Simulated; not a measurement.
## The substitutional impurity F_C in CaC2 (C2/c) at charge 0

Aim: the structure, spin and electronic states of F_C in CaC2 (C2/c) with charge 0. The model is a cell of 96 host atoms with 1 C taken out and 1 F put in.

Calculated with an electronic-structure code; plane-wave PAW DFT, LDA; relaxation and single points of a defect supercell.

## (1) Set-up

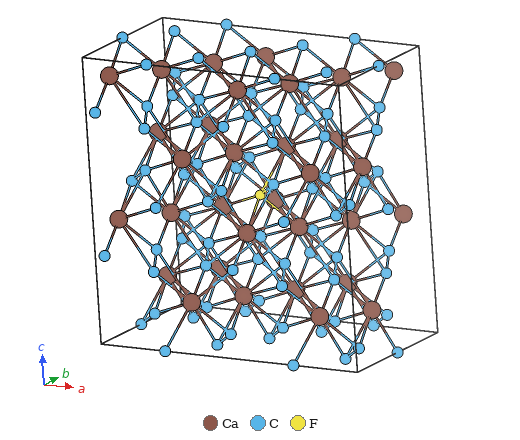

The starting structure, seen slightly off an axis (calcium brown, carbon blue, fluorine yellow). Some periodic images of atoms are drawn too.

The cell holds 96 atoms: 32 Ca, 63 C and 1 F. Its edges and angles: a = 12.844 Å, b = 10.272 Å, c = 14.411 Å, α = 99.7°, β = 105.6°, γ = 51.3°. It derives from CaC2 (space group C2/c). Nearest the centre at fractional (0.642, 0.430, 0.469): F62 at 0.00 Å, C90 at 1.25 Å, Ca4 at 2.51 Å, Ca51 at 2.57 Å, Ca50 at 2.68 Å, Ca78 at 2.78 Å, Ca77 at 3.03 Å, C44 at 3.24 Å.

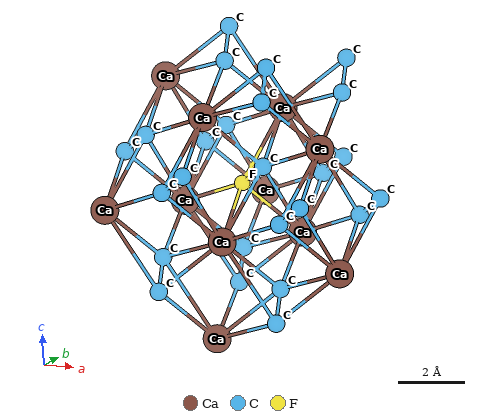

The atoms within 5 Å of the centre.

The host's dielectric constants go in as inputs: principal values (3.92, 4.40, 4.47) for the electrons alone, principal values (8.51, 8.80, 9.54) with the ions, computed on the host (DFPT, LDA).

The cell's shortest repeat is 10.3 Å.

The run is spin-polarised, with the moment locked to 1 μB.

## (2) Relaxation, LDA

The atoms start from small random displacements. Forces are taken at the zone centre alone. The electron count is odd, so at least one spin is unpaired; this run locks the moment at 1 μB.

File q0_M1.relax/input.yaml:

```yaml
crystal:
  lattice:
    - [6.42145824, 0.0, 0.0948759]
    - [6.42145824, 8.01689808, 0.0948759]
    - [-2.03853787, 0.0, 6.91109613]
  atoms:
    - { symbol: Ca, position: [0.08359994, 0.91640006, 0.75] }
    - { symbol: Ca, position: [0.33359994, 0.16640006, 0.75] }
    - { symbol: Ca, position: [0.58359994, 0.41640006, 0.75] }
    - { symbol: Ca, position: [0.83359994, 0.66640006, 0.75] }
    - { symbol: Ca, position: [0.16640006, 0.33359994, 0.25] }
    - { symbol: Ca, position: [0.41640006, 0.58359994, 0.25] }
    - { symbol: Ca, position: [0.66640006, 0.83359994, 0.25] }
    - { symbol: Ca, position: [0.91640006, 0.08359994, 0.25] }
    - { symbol: C, position: [0.10607376, 0.68032536, 0.56119787] }
    - { symbol: C, position: [0.35607376, 0.93032536, 0.56119787] }
    - { symbol: C, position: [0.60607376, 0.18032536, 0.56119787] }
    - { symbol: C, position: [0.85607376, 0.43032536, 0.56119787] }
    - { symbol: C, position: [0.03327553, 0.18032536, 0.93880213] }
    - { symbol: C, position: [0.28327553, 0.43032536, 0.93880213] }
    - { symbol: C, position: [0.53327553, 0.68032536, 0.93880213] }
    - { symbol: C, position: [0.78327553, 0.93032536, 0.93880213] }
    - { symbol: C, position: [0.21672447, 0.06967464, 0.06119787] }
    - { symbol: C, position: [0.46672447, 0.31967464, 0.06119787] }
    - { symbol: C, position: [0.71672447, 0.56967464, 0.06119787] }
    - { symbol: C, position: [0.96672447, 0.81967464, 0.06119787] }
    - { symbol: C, position: [0.14392624, 0.56967464, 0.43880213] }
    - { symbol: C, position: [0.39392624, 0.81967464, 0.43880213] }
    - { symbol: C, position: [0.64392624, 0.06967464, 0.43880213] }
    - { symbol: C, position: [0.89392624, 0.31967464, 0.43880213] }
  supercell: [2, 1, 2]
  defects: [{ substitution: { at: 61, symbol: F } }]
basis:
  ecutwfc: 420
  xc_grid: 2
hamiltonian:
  xc: lda
kpoints:
  mp_grid: { grid: [1, 1, 1] }
magnetization:
  spin_polarized: true
  initial_magnetization: 1
  spin_locking: { lock_magnetization: hard }
scf:
  occupations: { method: fixed }
  max_iter: 80
output:
  forces: true
  charged_corrections:
    epsilon: [[3.98, 0.0, 0.16], [0.0, 4.47, 0.0], [0.16, 0.0, 4.34]]
    static_epsilon: [[8.94, 0.0, -0.29], [0.0, 8.51, 0.0], [-0.29, 0.0, 9.4]]
relax:
  f_tol: 0.02
  max_steps: 80
  random_displacement: { seed: 6405 }
checkpoint:
  write: "../q0_M1.relax.run"
  compress: false
  write_wavefunctions: true
  write_every: 100000
```

Run with:

```console
$ dft run input.yaml --threads 4 --pin off --max-ram 6594MiB --backend cpu --events-out ev --progress --plain --runs-dir out
```

Numbers of over 12 decimals in the logs are rounded to 6 here.

Log:

```text
[... repeated set-up lines and file paths are left out, and long positions are rounded to six places ...]
Engine: dft, aarch64-unknown-linux-gnu
Pseudopotentials: kind: paw
Pseudopotential: Ca, paw, valence charge 10, recommended cutoff 420 eV (normal), Ca.paw
Pseudopotential: C, paw, valence charge 4, recommended cutoff 420 eV (normal), C.paw
Pseudopotential: F, paw, valence charge 7, recommended cutoff 420 eV (normal), F.paw
Functional definition: SPW92
  exchange = slater_x
  correlation = pw_c
Crystal: 96 atoms, lattice volume = 1429.340 Å³
Basis set: ecut = 420 eV, 27923 PW (Γ), exchange–correlation on 180×144×200 points (8 copies of the dense FFT grid, shifted against one another)
Bands: 386, of which v1, the nominal top of the filled ones, is band 290 counted from 1 (289 counted from 0)
Symmetry: 1 space group operations
k-points: 1
Non-local potential: Ca, projectors of the file, l = 0: 3, l = 1: 2, l = 2: 2
Non-local potential: C, projectors of the file, l = 0: 2, l = 1: 2, l = 2: 1
Non-local potential: F, projectors of the file, l = 0: 2, l = 1: 2, l = 2: 1
PAW form: soft (Blöchl's): semilocal exchange-correlation on the pseudo side does not see the compensation charge
PAW frozen core: Ca, regenerated for the run's functional, and the local potential with it (the file was generated under x = pbe(κ = 0.804, μ = 0.219515), c = pbe(β = 0.066725))
PAW frozen core: C, regenerated for the run's functional, and the local potential with it (the file was generated under x = pbe(κ = 0.804, μ = 0.219515), c = pbe(β = 0.066725))
PAW frozen core: F, regenerated for the run's functional, and the local potential with it (the file was generated under x = pbe(κ = 0.804, μ = 0.219515), c = pbe(β = 0.066725))
PAW one-centre angular grid: Ca, 110 points (default); XC on 64 Gauss nodes
PAW one-centre angular grid: C, 110 points (default); XC on 64 Gauss nodes
PAW one-centre angular grid: F, 110 points (default); XC on 64 Gauss nodes
Initial density: superposition of atomic densities (chi_scale 0.1, normalization cell, long waves kept (reshape's long-wave potential 0.73 eV rms))
Starting moments: Σ|m| = 1 μB on 96 of 96 sites
Initial wavefunctions: pseudopotential atomic-orbital guess
Functional: x = slater, c = lda
SCF iter   1: F=—  HF=-72915.045006 eV  |F-HF|=—  |Δ(HF+E_count)|=         —  Δρ=8.14e-2 (↑8.13e-2 ↓8.14e-2)  dr2=8.48e2  dr2_m=9.20e-3  M=1.000 μB ∫|m|=1.012 μB  β_m=0.30  ethr=3.10e-3  ⟨swp⟩=5.0  Hψ=2250  notcnv=0  defer=186
preconditioner: auto → Resta (q_TF=auto, 2.347 Å⁻¹)  ε∞=4.3  [insulator: Δε(μ)=0.008 eV  Ē_g=9.522 eV  n_scr=306 (ndim 8)  ℏωp=17.3 eV  f_vac=0.000  ε∞_Penn≈4.3]
spin=Collinear: Resta preconditioning applied to the charge; magnetization (m = ρ↑ − ρ↓) channel mixes plain (no charge-response kernel on spin).
SCF iter   2: F=—  HF=-72829.948221 eV  |F-HF|=—  |Δ(HF+E_count)|=    8.51e1  Δρ=3.76e-2 (↑3.76e-2 ↓3.58e-2)  dr2=6.09e1  dr2_m=3.22e-1  M=1.000 μB ∫|m|=1.031 μB  β_m=0.30  ethr=3.10e-3  ⟨swp⟩=8.0  Hψ=3773  notcnv=0  defer=187
SCF iter   3: F=—  HF=-72817.920502 eV  |F-HF|=—  |Δ(HF+E_count)|=    1.20e1  Δρ=2.29e-2 (↑2.29e-2 ↓2.22e-2)  dr2=2.33e1  dr2_m=1.64e-1  M=1.000 μB ∫|m|=1.045 μB  β_m=0.54  ethr=3.10e-3  ⟨swp⟩=4.0  Hψ=1317  notcnv=0  defer=186
SCF iter   4: F=—  HF=-72810.432124 eV  |F-HF|=—  |Δ(HF+E_count)|=    7.49e0  Δρ=8.16e-3 (↑7.14e-3 ↓8.16e-3)  dr2=6.38e0  dr2_m=1.25e-2  M=1.000 μB ∫|m|=1.339 μB  β_m=0.65  ethr=3.10e-3  ⟨swp⟩=5.0  Hψ=1455  notcnv=0  defer=186
SCF iter   5: F=—  HF=-72809.856924 eV  |F-HF|=—  |Δ(HF+E_count)|=   5.75e-1  Δρ=5.13e-3 (↑5.13e-3 ↓4.63e-3)  dr2=2.11e0  dr2_m=4.43e-3  M=1.000 μB ∫|m|=1.216 μB  β_m=0.59  ethr=1.10e-3  ⟨swp⟩=4.5  Hψ=1331  notcnv=0  defer=187
SCF iter   6: F=—  HF=-72809.552443 eV  |F-HF|=—  |Δ(HF+E_count)|=   3.04e-1  Δρ=1.89e-3 (↑1.89e-3 ↓1.40e-3)  dr2=1.37e-1  dr2_m=9.77e-3  M=1.000 μB ∫|m|=1.493 μB  β_m=0.67  ethr=3.64e-4  ⟨swp⟩=4.5  Hψ=1222  notcnv=0  defer=187
SCF iter   7: F=—  HF=-72809.533575 eV  |F-HF|=—  |Δ(HF+E_count)|=   1.89e-2  Δρ=9.88e-4 (↑9.88e-4 ↓7.36e-4)  dr2=2.70e-2  dr2_m=5.33e-3  M=1.000 μB ∫|m|=1.645 μB  β_m=0.76  ethr=2.37e-5  ⟨swp⟩=4.5  Hψ=1318  notcnv=0  defer=189
SCF iter   8: F=—  HF=-72809.537119 eV  |F-HF|=—  |Δ(HF+E_count)|=   3.54e-3  Δρ=7.40e-4 (↑2.32e-4 ↓7.40e-4)  dr2=3.02e-2  dr2_m=2.18e-3  M=1.000 μB ∫|m|=1.815 μB  β_m=0.81  ethr=4.67e-6  ⟨swp⟩=4.5  Hψ=1248  notcnv=0  defer=189
SCF iter   9: F=—  HF=-72809.536381 eV  |F-HF|=—  |Δ(HF+E_count)|=   7.38e-4  Δρ=3.00e-4 (↑2.05e-4 ↓3.00e-4)  dr2=4.34e-3  dr2_m=3.65e-4  M=1.000 μB ∫|m|=1.833 μB  β_m=0.81  ethr=4.67e-6  ⟨swp⟩=3.5  Hψ=1119  notcnv=0  defer=189
SCF iter  10: F=—  HF=-72809.538617 eV  |F-HF|=—  |Δ(HF+E_count)|=   2.24e-3  Δρ=1.38e-4 (↑7.55e-5 ↓1.38e-4)  dr2=1.69e-3  dr2_m=2.41e-5  M=1.000 μB ∫|m|=1.864 μB  β_m=0.79  ethr=7.49e-7  ⟨swp⟩=3.5  Hψ=1295  notcnv=0  defer=189
SCF iter  11: F=—  HF=-72809.538456 eV  |F-HF|=—  |Δ(HF+E_count)|=   1.61e-4  Δρ=3.42e-5 (↑3.42e-5 ↓3.22e-5)  dr2=9.99e-5  dr2_m=2.12e-6  M=1.000 μB ∫|m|=1.858 μB  β_m=0.71  ethr=2.91e-7  ⟨swp⟩=2.5  Hψ=911  notcnv=0  defer=189
SCF iter  12: F=—  HF=-72809.538447 eV  |F-HF|=—  |Δ(HF+E_count)|=   9.02e-6  Δρ=2.01e-5 (↑1.34e-5 ↓2.01e-5)  dr2=1.09e-5  dr2_m=1.74e-6  M=1.000 μB ∫|m|=1.855 μB  β_m=0.75  ethr=1.73e-8  ⟨swp⟩=2.5  Hψ=897  notcnv=0  defer=189
SCF iter  13: F=—  HF=-72809.538448 eV  |F-HF|=—  |Δ(HF+E_count)|=   1.10e-6  Δρ=7.36e-6 (↑4.89e-6 ↓7.36e-6)  dr2=1.78e-6  dr2_m=2.43e-7  M=1.000 μB ∫|m|=1.853 μB  β_m=0.87  ethr=1.73e-9  ⟨swp⟩=5.0  Hψ=1904  notcnv=0
SCF iter  14: F=-72809.538447 eV  HF=-72809.538448 eV  |F-HF|=1.18e-6  |Δ(HF+E_count)|=   2.78e-7  Δρ=4.23e-6 (↑4.23e-6 ↓4.12e-6)  dr2=1.41e-6  dr2_m=8.78e-9  M=1.000 μB ∫|m|=1.852 μB  ethr=3.08e-10  ⟨swp⟩=4.5  Hψ=1655  notcnv=0
SCF 1 converged in 14 iterations: F = -72809.538447 eV  dr2 = 1.41e-6
  greatest PAW one-centre occupation: 0.996 electrons in one spin orbital (limit 2), on the Ca atom at site 76 (counted from 0), in its partial waves of l = 0
relax step   1: F+E_penalty+E_count = -72809.53844722 eV  Δ(F+E_penalty+E_count) = +0.000e0 eV  max|allowed force component| = 1.080e1 eV/Å  Δτ_max = 0.0000 Å  (14 SCF iters, dr2 threshold 1.00e-5 eV, accepted)
[... the SCF cycles and remarks between the steps are left out from here to the last step ...]
relax step   2: F+E_penalty+E_count = -72815.90133919 eV  Δ(F+E_penalty+E_count) = -6.363e0 eV  max|allowed force component| = 1.467e0 eV/Å  Δτ_max = 0.1947 Å  (9 SCF iters, dr2 threshold 1.00e-4 eV, accepted)
relax step   3: F+E_penalty+E_count = -72816.29090764 eV  Δ(F+E_penalty+E_count) = -3.896e-1 eV  max|allowed force component| = 1.049e0 eV/Å  Δτ_max = 0.1319 Å  (7 SCF iters, dr2 threshold 1.00e-4 eV, accepted)
relax step   4: F+E_penalty+E_count = -72816.44180160 eV  Δ(F+E_penalty+E_count) = -1.509e-1 eV  max|allowed force component| = 3.621e-1 eV/Å  Δτ_max = 0.1909 Å  (8 SCF iters, dr2 threshold 6.87e-5 eV, accepted)
relax step   5: F+E_penalty+E_count = -72816.46993480 eV  Δ(F+E_penalty+E_count) = -2.813e-2 eV  max|allowed force component| = 9.934e-2 eV/Å  Δτ_max = 0.0685 Å  (7 SCF iters, dr2 threshold 1.56e-5 eV, accepted)
relax step   6: F+E_penalty+E_count = -72816.45829981 eV  Δ(F+E_penalty+E_count) = +1.163e-2 eV  max|allowed force component| = 1.730e-1 eV/Å  Δτ_max = 0.1167 Å  (9 SCF iters, dr2 threshold 7.43e-7 eV, rejected (line search))
SCF iter   1: F=—  HF=-72816.558538 eV  |F-HF|=—  |Δ(HF+E_count)|=         —  Δρ=2.59e-3 (↑2.57e-3 ↓2.59e-3)  dr2=2.52e-1  dr2_m=2.86e-3  M=1.000 μB ∫|m|=1.725 μB  β_m=0.30  ethr=5.12e-4  ⟨swp⟩=5.0  Hψ=1478  notcnv=0  defer=187
SCF iter   2: F=—  HF=-72816.507756 eV  |F-HF|=—  |Δ(HF+E_count)|=   5.08e-2  Δρ=1.68e-3 (↑1.68e-3 ↓1.68e-3)  dr2=9.99e-2  dr2_m=1.42e-3  M=1.000 μB ∫|m|=1.762 μB  β_m=0.53  ethr=4.35e-5  ⟨swp⟩=2.0  Hψ=1051  notcnv=0  defer=188
SCF iter   3: F=—  HF=-72816.479985 eV  |F-HF|=—  |Δ(HF+E_count)|=   2.78e-2  Δρ=8.88e-4 (↑5.28e-4 ↓8.88e-4)  dr2=5.74e-2  dr2_m=9.88e-4  M=1.000 μB ∫|m|=1.669 μB  β_m=0.44  ethr=1.73e-5  ⟨swp⟩=3.0  Hψ=1247  notcnv=0  defer=189
SCF iter   4: F=—  HF=-72816.474275 eV  |F-HF|=—  |Δ(HF+E_count)|=   5.71e-3  Δρ=2.30e-4 (↑2.07e-4 ↓2.30e-4)  dr2=2.18e-3  dr2_m=5.26e-5  M=1.000 μB ∫|m|=1.765 μB  β_m=0.47  ethr=9.91e-6  ⟨swp⟩=3.0  Hψ=862  notcnv=0  defer=189
SCF iter   5: F=—  HF=-72816.474110 eV  |F-HF|=—  |Δ(HF+E_count)|=   1.65e-4  Δρ=9.84e-5 (↑9.79e-5 ↓9.84e-5)  dr2=3.13e-4  dr2_m=8.89e-6  M=1.000 μB ∫|m|=1.751 μB  β_m=0.59  ethr=3.77e-7  ⟨swp⟩=2.0  Hψ=1080  notcnv=0  defer=182
SCF iter   6: F=—  HF=-72816.474043 eV  |F-HF|=—  |Δ(HF+E_count)|=   6.68e-5  Δρ=2.08e-5 (↑1.89e-5 ↓2.08e-5)  dr2=2.07e-5  dr2_m=7.17e-7  M=1.000 μB ∫|m|=1.754 μB  β_m=0.65  ethr=5.40e-8  ⟨swp⟩=2.0  Hψ=1111  notcnv=0  defer=176
SCF iter   7: F=—  HF=-72816.476546 eV  |F-HF|=—  |Δ(HF+E_count)|=   2.50e-3  Δρ=9.02e-6 (↑8.77e-6 ↓9.02e-6)  dr2=4.08e-6  dr2_m=8.29e-8  M=1.000 μB ∫|m|=1.754 μB  β_m=0.67  ethr=3.58e-9  ⟨swp⟩=2.0  Hψ=1199  notcnv=0  defer=176
SCF iter   8: F=—  HF=-72816.476545 eV  |F-HF|=—  |Δ(HF+E_count)|=   1.01e-7  Δρ=3.72e-6 (↑3.72e-6 ↓3.69e-6)  dr2=6.77e-7  dr2_m=1.12e-8  M=1.000 μB ∫|m|=1.754 μB  β_m=0.67  ethr=7.04e-10  ⟨swp⟩=2.0  Hψ=1111  notcnv=0  defer=176
iter 9 did not close the SCF: its close was put off for a magnetic moment that had not settled (scf_convergence_deferred on its scf_iter line)
SCF iter   9: F=-72816.476545 eV  HF=-72816.476545 eV  |F-HF|=3.35e-9  |Δ(HF+E_count)|=   2.48e-8  Δρ=8.50e-7 (↑7.96e-7 ↓8.50e-7)  dr2=2.87e-8  dr2_m=2.35e-9  M=1.000 μB ∫|m|=1.754 μB  β_m=0.73  ethr=1.73e-11  ⟨swp⟩=2.0  Hψ=2470  notcnv=0
SCF iter  10: F=-72816.476545 eV  HF=-72816.476545 eV  |F-HF|=6.27e-9  |Δ(HF+E_count)|=   6.48e-9  Δρ=4.58e-7 (↑3.52e-7 ↓4.58e-7)  dr2=9.50e-9  dr2_m=6.45e-10  M=1.000 μB ∫|m|=1.754 μB  ethr=4.95e-12  ⟨swp⟩=1.0  Hψ=1891  notcnv=0
SCF 7 converged in 10 iterations: F = -72816.476545 eV  dr2 = 9.50e-9
relax step   7: F+E_penalty+E_count = -72816.47654546 eV  Δ(F+E_penalty+E_count) = -6.611e-3 eV  max|allowed force component| = 1.586e-2 eV/Å  Δτ_max = 0.0579 Å  (10 SCF iters, accepted)
NSCF: frozen V_eff on 1 k-points
the band table was solved once a step of the walk had ended and its energy, with any forces and stress, was formed, with the checks that follow a solve (3553 applications of the Hamiltonian). They found nothing against the state; [...]
SCF converged after 10 iterations
Stability checked in part: among states of this total moment the steps that led to this state did not find it unstable. No probe was made; neither looks for a lower state of another moment (fixed_total_moment; see scf.lower_state_search)
Magnetization: 1.0000 μB (290.0000 up, 289.0000 down)
Absolute magnetization: 1.7614 μB (∫|ρ↑−ρ↓|, with the PAW one-centre terms)
Spin contamination: 0.2328 ħ² per cell (⟨S²⟩ above its minimum at these occupations)
Per-site moments (μB) at R_I (Å): [(-0.00238659, 1.033671), (-0.00169793, 1.038165), (-0.00185402, 1.030382), [... 93 left out ...]
Free energy (F): -72816.476545 eV
Harris-Foulkes:  -72816.476545 eV  (|F-HF|=6.27e-9)
Internal energy: -72816.476545 eV  (E = F + TS)
E sigma→0 (E₀):  -72816.476545 eV
Fermi energy:    6.213248 (↑ 5.571948, ↓ 6.213248) eV
--- Per-component energies (eV) ---
  E_band       = -4567.556741
  E_kinetic    = 14589.017095
  E_local      = -30293.624722  (includes V_loc(G=0)·N_el)
  E_nonlocal   = 4059.485259
  E_hartree    = 9460.811781
  E_xc         = -7372.315694
  E_vxc        = -9226.641100  (∫ρ·V_xc dr)
  E_paw        = -32063.459456  (= ΣΔE_a)
  E_vpaw       = -2617.420345  (= ΣTr[D̂ρ^β])
  E_aug_tail   = 0.002344  (compensation charges beyond the density's cutoff)
  E_ewald      = -31209.526157
  E_core_change = 13.133004  (= ΣΔE_core)
  E_smearing   = -0.000000  (= −TS)
  E_closure    = -0.000000  (closes the sum)
  Σ components = -72816.476545   (vs F -72816.476545, Δ=0.00e0)
--- Forces (eV/Å), atoms counted from 1 ---
  atom   1  Ca     0.00189411    -0.00362504     0.00223009
  atom   2  Ca    -0.00085057    -0.00127015     0.00036332
  [... 1 atom left out ...]
  atom   4  Ca     0.00140332    -0.00418435     0.00330972
  [... 7 atoms left out ...]
  atom  12  C     -0.00125932    -0.00782657    -0.00775190
  [... 30 atoms left out ...]
  atom  43  C     -0.00700622     0.00390537    -0.00985009
  atom  44  C      0.00056328     0.00545761     0.01090078
  [... 5 atoms left out ...]
  atom  50  Ca    -0.00722750    -0.00248188     0.00561651
  atom  51  Ca    -0.00084491    -0.00728295    -0.00201317
  [... 10 atoms left out ...]
  atom  62  F     -0.00296345     0.01057310    -0.00017924
  [... 14 atoms left out ...]
  atom  77  Ca    -0.00682550     0.00145190     0.00012773
  atom  78  Ca    -0.00276736     0.00031823    -0.01433015
  [... 11 atoms left out ...]
  atom  90  C      0.01046784    -0.01571551     0.00941502
  [... 6 atoms left out ...]
  max |Σ_I F_I| component: 5.62e-5 eV/Å
--- Band table (eV) ---
  k-point 0 ↑: bands = ["-33.3718", "-33.1390", "-33.0157", "-32.9568", [... 378 left out ...] "11.8253", "11.8348", "11.8450", "11.8499"]
  k-point 0 ↓: bands = ["-33.3734", "-33.1396", "-33.0068", "-32.9584", [... 378 left out ...] "11.8255", "11.8389", "11.8462", "11.8501"]
--- Relaxed structure (7 steps of the walk, 6 accepted, 0 SCFs on fresh bases) ---
  F+E_penalty+E_count = -72816.47654546 eV   max|allowed force component| = 1.586e-2 eV/Å
  atoms:
    - { symbol: Ca, position: [0.041031, 0.916102, 0.376410] }
    - { symbol: Ca, position: [0.168075, 0.165922, 0.376622] }
    [... 1 atom left out ...]
    - { symbol: Ca, position: [0.408652, 0.675494, 0.371749] }
    [... 7 atoms left out ...]
    - { symbol: C, position: [0.433992, 0.429315, 0.283929] }
    [... 30 atoms left out ...]
    - { symbol: C, position: [0.363966, 0.564492, 0.527972] }
    - { symbol: C, position: [0.487540, 0.810349, 0.527845] }
    [... 5 atoms left out ...]
    - { symbol: Ca, position: [0.667962, 0.164116, 0.380011] }
    - { symbol: Ca, position: [0.797673, 0.416841, 0.370396] }
    [... 10 atoms left out ...]
    - { symbol: F, position: [0.643390, 0.442523, 0.449048] }
    [... 14 atoms left out ...]
    - { symbol: Ca, position: [0.581647, 0.331726, 0.629256] }
    - { symbol: Ca, position: [0.710471, 0.584249, 0.630075] }
    [... 11 atoms left out ...]
    - { symbol: C, position: [0.725516, 0.325584, 0.529034] }
    [... 6 atoms left out ...]
```

Elapsed: 5.9 min, on 4 threads of Arm Neoverse N1, shared host; peak memory 3.1 GiB.

(Part 1 of 2 ends here.)

[Logs are printed without paths, hosts, clocks, repeated set-up lines and the standing remarks that a program may print on its own settings, such as how far it seeks lower states.]

[Hosts, paths, dates, database ids (printed as entryN), source tags and the programs' standing remarks are cut or masked in the printed files.]

[A defect's name tells the site on which it was built; relaxed atoms can leave that site.]

[For some hosts the program warned that the k-mesh of the response run may be too coarse for force constants and the static dielectric constant; such warnings are not shown here.]
